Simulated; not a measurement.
**Tuning the hybrid under G0W0: K2CdSe2O6 (R-3m)**

How do the start's gap and the G0W0 gap of K2CdSe2O6 (R-3m) follow the exact-exchange fraction?

Method: G0W0 on a series of starts, plane waves, PAW.

### Step 1. The starting structure

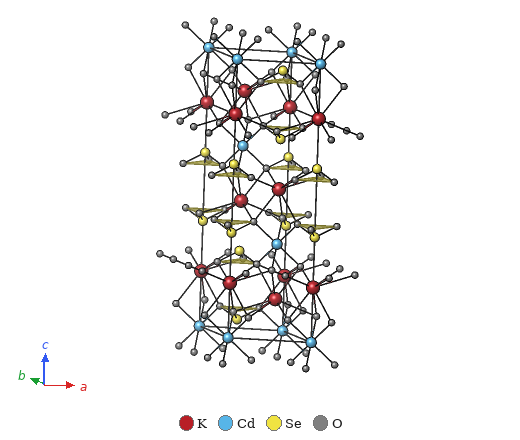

Start, viewed slightly off an axis; potassium red, cadmium blue, selenium yellow, oxygen grey. This picture shows the conventional cell, with its axes. Some periodic images of atoms are drawn too.

Coordinates:

```cif
data_structure
_symmetry_space_group_name_H-M 'R-3m:H'
_symmetry_Int_Tables_number 166
_cell_length_a 5.6975
_cell_length_b 5.6975
_cell_length_c 18.9486
_cell_angle_alpha 90.000
_cell_angle_beta 90.000
_cell_angle_gamma 120.000
_cell_volume 532.69
loop_
_atom_site_label
_atom_site_type_symbol
_atom_site_symmetry_multiplicity
_atom_site_Wyckoff_symbol
_atom_site_fract_x
_atom_site_fract_y
_atom_site_fract_z
_atom_site_occupancy
K1 K 6 c 0.00000 0.00000 0.80284 1
Cd1 Cd 3 a 0.00000 0.00000 0.00000 1
Se1 Se 6 c 0.66667 0.33333 0.95631 1
O1 O 18 h 0.82420 0.17580 0.91802 1
```

Geometry: measured cell, ions relaxed with PBE. The runs that relaxed it are not among those shown.

### Step 2. Start PBE

Now the one-shot GW correction: screening in the RPA, then the self-energy of the levels asked for. This step takes PAW set soft_1 files.

This step: G0W0 on PBE, plane waves, PAW; PAW set soft_1.

The input, input.yaml:

```yaml
crystal:
  lattice:
    - [2.84875, 1.6447265794, 6.3162]
    - [-2.84875, 1.6447265794, 6.3162]
    - [0.0, -3.2894531587, 6.3162]
  atoms:
    - { symbol: K, position: [0.8028368916, 0.8028368916, 0.8028368916] }
    - { symbol: K, position: [0.1971631084, 0.1971631084, 0.1971631084] }
    - { symbol: Cd, position: [0.0, 0.0, 0.0] }
    - { symbol: Se, position: [0.6229802507, 0.6229802507, 0.6229802507] }
    - { symbol: Se, position: [0.3770197493, 0.3770197493, 0.3770197493] }
    - { symbol: O, position: [0.7422192338, 0.269620956, 0.7422192338] }
    - { symbol: O, position: [0.7422192338, 0.7422192338, 0.269620956] }
    - { symbol: O, position: [0.269620956, 0.7422192338, 0.7422192338] }
    - { symbol: O, position: [0.2577807662, 0.730379044, 0.2577807662] }
    - { symbol: O, position: [0.730379044, 0.2577807662, 0.2577807662] }
    - { symbol: O, position: [0.2577807662, 0.2577807662, 0.730379044] }
kpoints:
  mp_grid: { grid: [4, 4, 4] }
hamiltonian:
  xc: pbe
  pseudopotentials: { kind: paw, paw: { folder: soft_1 } }
scf:
  occupations: { method: fixed }
gw:
  n_empty_bands: 740
  ecut_chi: 150.0
  qp_bands: [v3, c3]
  qp_kpoints: band_edges
  screening: { model: contour_deformation }
```

Launch:

```
dft run input.yaml --threads 2 --pin off --max-ram 92160MiB --backend cuda --events-out ev --progress --plain --runs-dir out --devices 1 --max-vram 13GiB
```

Numbers of over 12 decimals in the logs are rounded to 6 here.

The log of the run:

```text
GPUs: using 1 of 1 available (devices: 1).
Engine: dft, x86_64-unknown-linux-gnu
Pseudopotentials: kind: paw
Pseudopotential: K, paw, valence charge 9, recommended cutoff 420 eV (normal), soft_1/K.paw
Pseudopotential: Cd, paw, valence charge 20, recommended cutoff 420 eV (normal), soft_1/Cd.paw
Pseudopotential: Se, paw, valence charge 16, recommended cutoff 420 eV (normal), soft_1/Se.paw
Pseudopotential: O, paw, valence charge 6, recommended cutoff 420 eV (normal), soft_1/O.paw
Functional definition: PBE
  parameter kappa = 0.804
  parameter beta = 0.066725
  exchange = pbe_x(kappa = kappa, mu = beta*pi^2/3)
  correlation = pbe_c(beta = beta)
device memory: the entry about to start is reckoned to put 3.0 GiB on a device that reports 50.2 GiB free (of which the cap on the GPU budget leaves the run 13.0 GiB)
GPU FFT provider: cuFFT
GPU libraries: cuBLAS 13.8.2, cuFFT 12.4.0, cuSOLVER 12.3.4
Crystal: 11 atoms, lattice volume = 177.564 Å³
Basis set: ecut = 420 eV, 3465 PW (Γ)
Bands: 64, of which v1, the nominal top of the filled ones, is band 53 counted from 1 (52 counted from 0)
Symmetry: 12 space group operations
Space group: R-3m (ITA 166), of the structure as read, at distance tolerance 5.6e-5 Å
k-points: 13 of 64
Non-local potential: K, projectors of the file, l = 0: 3, l = 1: 2, l = 2: 2
Non-local potential: Cd, projectors of the file, l = 0: 3, l = 1: 2, l = 2: 2, l = 3: 1
Non-local potential: Se, projectors of the file, l = 0: 2, l = 1: 2, l = 2: 3, l = 3: 1
Non-local potential: O, projectors of the file, l = 0: 2, l = 1: 2, l = 2: 1
PAW form: soft (Blöchl's): semilocal exchange-correlation on the pseudo side does not see the compensation charge
PAW one-centre angular grid: K, 110 points (default); XC on 64 Gauss nodes
PAW one-centre angular grid: Cd, 590 points (default); XC on 64 Gauss nodes
PAW one-centre angular grid: Se, 590 points (default); XC on 64 Gauss nodes
PAW one-centre angular grid: O, 110 points (default); XC on 64 Gauss nodes
Initial density: superposition of atomic densities (chi_scale 0.1, normalization cell, long waves kept (reshape's long-wave potential 0.04 eV rms))
Initial wavefunctions: pseudopotential atomic-orbital guess
GPU buffer pool allocated for 110592 grid points (all kernels)
GPU transforms: local potential and band sums: pruned to the plane-wave sphere, on 48×48×48
Functional: x = pbe(κ = 0.804, μ = 0.219515), c = pbe(β = 0.066725)
SCF iter   1: F=—  HF=-25681.381425 eV  |F-HF|=—  |Δ(HF+E_count)|=         —  Δρ=8.85e-2  dr2=2.56e1  ethr=3.10e-3  ⟨swp⟩=5.0  Hψ=2677  notcnv=0  defer=98
preconditioner: auto → Resta (q_TF=auto, 2.504 Å⁻¹)  ε∞=3.7  [insulator: Δε(μ)=2.761 eV  Ē_g=14.472 eV  n_scr=46 (ndim 8)  ℏωp=24.0 eV  f_vac=0.008  ε∞_Penn≈3.7]
SCF iter   2: F=—  HF=-25673.658749 eV  |F-HF|=—  |Δ(HF+E_count)|=    7.72e0  Δρ=3.58e-2  dr2=4.41e0  ethr=3.10e-3  ⟨swp⟩=3.5  Hψ=1792  notcnv=0  defer=105
SCF iter   3: F=—  HF=-25672.126228 eV  |F-HF|=—  |Δ(HF+E_count)|=    1.53e0  Δρ=1.15e-2  dr2=3.57e-1  ethr=3.10e-3  ⟨swp⟩=3.2  Hψ=1643  notcnv=0  defer=106
SCF iter   4: F=—  HF=-25672.053469 eV  |F-HF|=—  |Δ(HF+E_count)|=   7.28e-2  Δρ=5.93e-3  dr2=7.47e-2  ethr=3.37e-4  ⟨swp⟩=3.8  Hψ=1645  notcnv=0  defer=92
SCF iter   5: F=—  HF=-25672.044627 eV  |F-HF|=—  |Δ(HF+E_count)|=   8.84e-3  Δρ=3.79e-3  dr2=2.49e-2  ethr=7.05e-5  ⟨swp⟩=3.0  Hψ=1325  notcnv=0  defer=115
SCF iter   6: F=—  HF=-25672.039940 eV  |F-HF|=—  |Δ(HF+E_count)|=   4.69e-3  Δρ=7.65e-4  dr2=9.71e-4  ethr=2.35e-5  ⟨swp⟩=3.0  Hψ=1125  notcnv=0  defer=115
SCF iter   7: F=—  HF=-25672.040638 eV  |F-HF|=—  |Δ(HF+E_count)|=   6.97e-4  Δρ=1.74e-4  dr2=7.17e-5  ethr=9.16e-7  ⟨swp⟩=2.0  Hψ=1666  notcnv=0  defer=115
SCF iter   8: F=—  HF=-25672.040692 eV  |F-HF|=—  |Δ(HF+E_count)|=   5.37e-5  Δρ=5.25e-5  dr2=5.61e-6  ethr=6.77e-8  ⟨swp⟩=2.0  Hψ=1414  notcnv=0  defer=92
[...]
device memory: the entry about to start is reckoned to put 4.8 GiB on a device that reports 50.2 GiB free (of which the cap on the GPU budget leaves the run 13.0 GiB)
NSCF: frozen V_eff on 13 k-points
G₀W₀ screening: q 1/13
[... further progress lines ...]
device memory: the entry about to start is reckoned to put 1.3 GiB on a device that reports 56.1 GiB free (of which the cap on the GPU budget leaves the run 13.0 GiB)
NSCF: frozen V_eff on 1 k-points
device memory: the entry about to start is reckoned to put 1.3 GiB on a device that reports 56.1 GiB free (of which the cap on the GPU budget leaves the run 13.0 GiB)
NSCF: frozen V_eff on 1 k-points
device memory: the entry about to start is reckoned to put 1.3 GiB on a device that reports 56.1 GiB free (of which the cap on the GPU budget leaves the run 13.0 GiB)
NSCF: frozen V_eff on 1 k-points
SCF converged after 11 iterations
Free energy (F): -25672.040698 eV
Harris-Foulkes:  -25672.040698 eV  (|F-HF|=5.58e-9)
Internal energy: -25672.040698 eV  (E = F + TS)
E sigma→0 (E₀):  -25672.040698 eV
Fermi energy:    5.527166 eV
--- Per-component energies (eV) ---
  E_band       = -1597.296510
  E_kinetic    = 2182.414297
  E_local      = -13562.423562  (includes V_loc(G=0)·N_el)
  E_nonlocal   = -242.189263
  E_hartree    = 6266.623088
  E_xc         = -1027.442848
  E_vxc        = -1256.103861  (∫ρ·V_xc dr)
  E_paw        = -10900.207644  (= ΣΔE_a)
  E_vpaw       = -1252.244187  (= ΣTr[D̂ρ^β])
  E_aug_tail   = 0.004192  (compensation charges beyond the density's cutoff)
  E_ewald      = -8388.818959
  E_smearing   = -0.000000  (= −TS)
  E_closure    = 0.000000  (closes the sum)
  Σ components = -25672.040698   (vs F -25672.040698, Δ=0.00e0)
--- Band table (eV; the first three rows and the last of 13) ---
  k-point 0: bands = [... 49 lower, 5.1588, 5.2893, 5.2893, 5.3218, 9.4019, 10.0720, 10.0720, 10.7414, ... 7 higher]
  k-point 1: bands = [... 49 lower, 5.0015, 5.0778, 5.2915, 5.4124, 9.7957, 10.0928, 10.3554, 11.3178, ... 7 higher]
  k-point 2: bands = [... 49 lower, 4.9614, 5.0390, 5.2843, 5.5272, 10.0102, 10.1513, 10.9245, 11.7883, ... 7 higher]
  k-point 12: bands = [... 49 lower, 5.1763, 5.2098, 5.2437, 5.2669, 9.7580, 10.1746, 10.2503, 10.2503, ... 7 higher]
--- G₀W₀: contour deformation, 6 samples at zero and on the imaginary axis and 2 off it, 64 q-points, 740 empty bands' worth ---
  eigenvalues of the whole cell's RPA ε∞ on this k-mesh (on a slab, of 1 + 4πα/V) = 2.5904, 3.3030, 3.3030; static W/v taken at q = 0 is 0.321129
  bands read: the sum over 793 bands ends inside a degenerate multiplet in 1 slot, whose members it reads at an even weight; the widest, k=0: bands 793 to 794 (counted from 1) at 1/2 each
  gw.qp_kpoints: band_edges: 13 of 13 stored k-points solved, in 1 pass; an edge of the gap read off the rows below is read off those points alone
    ik  band        ε_KS         Σx   Σc(E_QP)       V_xc       Z   E_QP_lin       E_QP  E_QP is
     0    51      5.2893   -27.8917     4.2748   -22.6307  0.7562     4.2886     4.3032  root
     0    52      5.2893   -27.8917     4.2748   -22.6307  0.7562     4.2886     4.3032  root
     0    53      5.3218   -26.3844     4.6753   -20.6928  0.7427     4.2884     4.3056  root
     0    54      9.4019   -10.0981    -4.0579   -15.0366  0.8306    10.2887    10.2825  root
     0    55     10.0720   -10.7208    -3.3638   -15.1719  0.8091    11.1702    11.1592  root
     0    56     10.0720   -10.7208    -3.3638   -15.1719  0.8091    11.1702    11.1592  root
     1    51      5.0778   -26.1524     4.6346   -20.4762  0.7432     4.0174     4.0362  root
     1    52      5.2915   -27.6142     4.3359   -22.2906  0.7540     4.2890     4.3038  root
     1    53      5.4124   -24.6796     3.5373   -20.0823  0.7623     4.3361     4.3524  root
     1    54      9.7957   -11.1699    -3.5097   -15.6725  0.8140    10.7970    10.7886  root
     1    55     10.0928   -10.9898    -3.2982   -15.3810  0.8068    11.1969    11.1858  root
     1    56     10.3554   -10.3761    -3.7389   -15.1615  0.8142    11.4125    11.4020  root
     2    51      5.0390   -22.9619     3.2229   -18.5685  0.7671     3.8480     3.8686  root
     2    52      5.2843   -27.6711     4.3190   -22.3688  0.7546     4.2864     4.3010  root
[...]
12    52      5.2437   -23.6520     3.2177   -19.3240  0.7668     4.1157     4.1334  root
    12    53      5.2669   -26.2896     4.6853   -20.5773  0.7425     4.2221     4.2399  root
    12    54      9.7580   -11.0465    -4.2056   -16.2923  0.8223    10.8077    10.7982  root
    12    55     10.1746   -10.3475    -3.7941   -15.1919  0.8245    11.2345    11.2250  root
    12    56     10.2503   -11.0975    -3.4208   -15.6444  0.8049    11.3887    11.3764  root
```

Run time: 82 s. Hardware: 1 × NVIDIA H100 80GB HBM3 (shared by 6 runs) with 2 threads of AMD EPYC 7R13 (Zen 3), shared host; peak memory 3 GiB; 2.2 min of CPU time.

The column dr2 measures how far the density is from self-consistency, as an energy; F and HF (Harris–Foulkes) agree once it is small.

Numbers from this step:

- bands summed: 793
- RPA ε∞ on this mesh (eigenvalues): 2.590, 3.303, 3.303
- plane waves in the screening matrix: 739
- q-points in the mesh: 64
- G0W0 gap on the mesh: 5.810 eV
- k of the valence top: 0, 0, -0.5
- k of the conduction bottom: 0, 0, 0
- starting gap on the mesh: 3.875 eV
- Z at the valence top: 0.7632
- Z at the conduction bottom: 0.8306
- least direct G0W0 gap on the computed points: 5.977 eV

The gap on the mesh goes from 3.87 eV to 5.81 eV, a correction of +1.93 eV. Between the two edge states, bare exchange in place of the xc potential would open the gap by 9.46 eV, and correlation takes back 7.52 eV.

### Step 3. Start PBE with 15 % exact exchange

The share of exact exchange in the start is moved, to follow start and result together. These starts are built on PBE, whatever the semilocal base run was.

This step: G0W0 on PBE with a share 0.15 of exact exchange, plane waves, PAW; PAW set soft_1.

input.yaml, as its differences from that of step 2:

```diff
@@ -20,3 +20,3 @@
 hamiltonian:
-  xc: pbe
+  xc: { exchange: pbe, correlation: pbe, exx: { coeff: 0.15 } }
   pseudopotentials: { kind: paw, paw: { folder: soft_1 } }
```

The log of the run:

```text
GPUs: using 1 of 1 available (devices: 1).
[...]
davidson cushion auto → on  (no smearing: the cushion is to keep the highest requested band from converging to the state above it; pin scf.eigensolver.cushion to override)
[...]
GPU FFT provider: cuFFT
GPU libraries: cuBLAS 13.8.2, cuFFT 12.4.0, cuSOLVER 12.3.4
Crystal: 11 atoms, lattice volume = 177.564 Å³
Basis set: ecut = 420 eV, 3465 PW (Γ)
Bands: 64, of which v1, the nominal top of the filled ones, is band 53 counted from 1 (52 counted from 0)
Symmetry: 12 space group operations
[...]
k-points: 13 of 64
[...]
GPU buffer pool allocated for 110592 grid points (all kernels)
[...]
SCF iter   1: F=—  HF=-25681.196741 eV  |F-HF|=—  |Δ(HF+E_count)|=         —  Δρ=8.80e-2  dr2=2.55e1  ethr=1.00e-1  ⟨swp⟩=8.2  Hψ=2786  notcnv=0
[...]
0    51      4.3413   -26.4089     4.2456   -21.6826  0.7756     3.8581     3.8606  root
     0    52      4.3533   -27.8646     3.9005   -23.5051  0.7873     3.8922     3.8943  root
     0    53      4.3533   -27.8646     3.9005   -23.5051  0.7873     3.8922     3.8943  root
     0    54      9.9525    -9.7385    -3.8868   -14.2378  0.8531    10.5671    10.5650  root
     0    55     10.5151   -10.2728    -3.2025   -14.3121  0.8364    11.3562    11.3518  root
     0    56     10.5151   -10.2728    -3.2025   -14.3121  0.8364    11.3562    11.3518  root
     1    51      4.0948   -26.1579     4.2134   -21.4374  0.7760     3.5847     3.5876  root
     1    52      4.3514   -27.6429     3.9431   -23.2396  0.7857     3.8890     3.8912  root
[...]
12    53      4.4224   -23.6087     2.8570   -20.0833  0.7989     3.7500     3.7541  root
    12    54     10.3499   -10.7059    -4.0323   -15.4892  0.8459    11.1044    11.1009  root
    12    55     10.6990    -9.9538    -3.6035   -14.3286  0.8487    11.4738    11.4703  root
    12    56     10.7048   -10.6548    -3.2480   -14.7731  0.8328    11.5801    11.5751  root
[key lines of the parts left out:]
Free energy (F): -25676.036531 eV
Fermi energy:    4.689458 eV
```

Elapsed: 3.2 min, on 1 × NVIDIA H100 80GB HBM3 (shared by 6 runs) with 2 threads; peak memory 3.7 GiB; 4.4 min of CPU time.

Numbers from this step:

```
bands summed                                 : 793
RPA ε∞ on this mesh (eigenvalues)            : 2.361, 2.879, 2.879
plane waves in the screening matrix          : 739
q-points in the mesh                         : 64
G0W0 gap on the mesh                         : 6.482 eV
k of the valence top                         : 0, 0, -0.5
k of the conduction bottom                   : 0, 0, 0
starting gap on the mesh                     : 5.263 eV
Z at the valence top                         : 0.7959
Z at the conduction bottom                   : 0.8531
least direct G0W0 gap on the computed points : 6.671 eV
```

Against the run with 4×4×4 mesh, 740 empty bands, screening to 150 eV, PAW set soft_1 files on PBE, the gap moves by +0.67 eV, while the start moved by +1.39 eV.

### Step 4. Start PBE with 35 % exact exchange

This step: G0W0 on PBE with a share 0.35 of exact exchange, plane waves, PAW; PAW set soft_1.

input.yaml, as its differences from that of step 3:

```diff
@@ -20,3 +20,3 @@
 hamiltonian:
-  xc: { exchange: pbe, correlation: pbe, exx: { coeff: 0.15 } }
+  xc: { exchange: pbe, correlation: pbe, exx: { coeff: 0.35 } }
   pseudopotentials: { kind: paw, paw: { folder: soft_1 } }
```

The log of the run:

```text
GPUs: using 1 of 1 available (devices: 1).
[...]
GPU FFT provider: cuFFT
GPU libraries: cuBLAS 13.8.2, cuFFT 12.4.0, cuSOLVER 12.3.4
Crystal: 11 atoms, lattice volume = 177.564 Å³
Basis set: ecut = 420 eV, 3465 PW (Γ)
Bands: 64, of which v1, the nominal top of the filled ones, is band 53 counted from 1 (52 counted from 0)
Symmetry: 12 space group operations
[...]
k-points: 13 of 64
[...]
1    51      2.9112   -22.7305     2.4326   -20.2712  0.8331     2.8845     2.8845  root
     1    52      3.0487   -27.6585     3.5121   -24.5337  0.8185     3.4350     3.4360  root
[...]
12    53      3.3013   -23.5369     2.4644   -21.1134  0.8318     3.3422     3.3422  root
    12    54     11.1877   -10.2874    -3.8107   -14.3783  0.8700    11.4682    11.4678  root
    12    55     11.3259   -10.0979    -3.0504   -13.6180  0.8609    11.7966    11.7956  root
    12    56     11.3259   -10.0979    -3.0504   -13.6180  0.8609    11.7966    11.7956  root
[key lines of the parts left out:]
Free energy (F): -25681.785007 eV
Fermi energy:    3.544624 eV
```

Elapsed: 4.3 min, on 1 × NVIDIA H100 80GB HBM3 (shared by 6 runs) with 2 threads; peak memory 3.7 GiB; 6 min of CPU time.

This step gave:

* bands summed: 793
* RPA ε∞ on this mesh (eigenvalues): 2.140, 2.505, 2.505
* plane waves in the screening matrix: 739
* G0W0 gap on the mesh: 7.259 eV
* k of the valence top: 0, 0, -0.5
* k of the conduction bottom: 0, 0, 0
* starting gap on the mesh: 7.185 eV
* least direct G0W0 gap on the computed points: 7.469 eV

Against the run with 4×4×4 mesh, 740 empty bands, screening to 150 eV, PAW set soft_1 files on PBE with 15 % exact exchange, the gap moves by +0.78 eV, while the start moved by +1.92 eV.

### Step 5. Start PBE with 40 % exact exchange

This step: G0W0 on PBE with a share 0.4 of exact exchange, plane waves, PAW; PAW set soft_1.

input.yaml, as its differences from that of step 4:

```diff
@@ -20,3 +20,3 @@
 hamiltonian:
-  xc: { exchange: pbe, correlation: pbe, exx: { coeff: 0.35 } }
+  xc: { exchange: pbe, correlation: pbe, exx: { coeff: 0.4 } }
   pseudopotentials: { kind: paw, paw: { folder: soft_1 } }
```

The log of the run:

```text
GPUs: using 1 of 1 available (devices: 1).
[...]
GPU FFT provider: cuFFT
GPU libraries: cuBLAS 13.8.2, cuFFT 12.4.0, cuSOLVER 12.3.4
Crystal: 11 atoms, lattice volume = 177.564 Å³
Basis set: ecut = 420 eV, 3465 PW (Γ)
Bands: 64, of which v1, the nominal top of the filled ones, is band 53 counted from 1 (52 counted from 0)
Symmetry: 12 space group operations
[...]
k-points: 13 of 64
[...]
1    51      2.6246   -22.7139     2.3424   -20.5403  0.8401     2.7933     2.7935  root
     1    52      2.7151   -27.6604     3.4166   -24.8644  0.8255     3.3333     3.3356  root
[...]
12    53      3.0167   -23.5172     2.3785   -21.3739  0.8388     3.2517     3.2520  root
    12    54     11.4041   -10.1872    -3.7573   -14.0945  0.8751    11.5542    11.5541  root
    12    55     11.4836    -9.9644    -3.0053   -13.3312  0.8668    11.8455    11.8449  root
    12    56     11.4836    -9.9644    -3.0053   -13.3312  0.8668    11.8455    11.8449  root
[key lines of the parts left out:]
Free energy (F): -25683.292580 eV
Fermi energy:    3.253997 eV
```

The job ended after 6.9 min (1 × NVIDIA H100 80GB HBM3 (shared by 6 runs) with 2 threads; peak memory 3.7 GiB).

This step gave:

| Property | Result |
| --- | --- |
| bands summed | 793 |
| RPA ε∞ on this mesh (eigenvalues) | 2.096, 2.433, 2.433 |
| plane waves in the screening matrix | 739 |
| G0W0 gap on the mesh | 7.436 eV |
| k of the valence top | 0, 0, -0.5 |
| k of the conduction bottom | 0, 0, 0 |
| starting gap on the mesh | 7.657 eV |
| least direct G0W0 gap on the computed points | 7.650 eV |

Against the run with 4×4×4 mesh, 740 empty bands, screening to 150 eV, PAW set soft_1 files on PBE with 35 % exact exchange, the gap moves by +0.18 eV, while the start moved by +0.47 eV.

(Continued in part 2 of 2.)

[Paths, hosts, dates, memory and timing lines, banners, echoed tables and standing remarks are left out of the program output.]

[Logs are printed without paths, hosts, clocks, repeated set-up lines and the standing remarks that a program may print on its own settings, such as how far it seeks lower states.]

[Runs of the session that timed out or met a known fault of the program may be left out.]

[Cells called generated may have been cut or substituted from an entry of the Crystallography Open Database or the Materials Project.]

[Hosts, paths, dates, database ids (printed as entryN), source tags and the programs' standing remarks are cut or masked in the printed files.]
